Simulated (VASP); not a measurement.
# LiCl: crystal structure

LiCl (space group Fm3̄m, No. 225); a = 4.969 Å. This is the relaxed structure, by LDA in VASP.

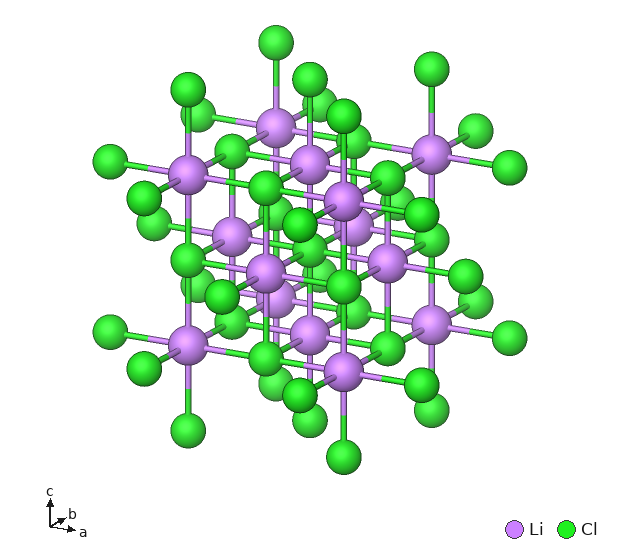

Atoms beyond the cell are drawn where they complete the neighbours of those inside.

**By how many Cl atoms is Li surrounded, and in which shape?** Six Cl, at the corners of a regular octahedron, 2.48 Å away.

**And seen from Cl: to which atoms is it bound?** To six Li.

**Which formula do these two numbers give?** Each Li has 6 bonds to Cl and each Cl has 6 to Li, so there is 6/6 = 1 Cl for each Li: LiCl.

The relaxed cell's volume is 9.1 % smaller than the measured one.

Measured cost: 9.8 s on 2 MPI ranks of Intel Xeon Platinum 8259CL at 2.50GHz (Skylake/Cascade Lake), shared host (VASP, cell relaxation, LDA, LiCl, 2 atoms, k-mesh 7×7×7, cutoff 700 eV).
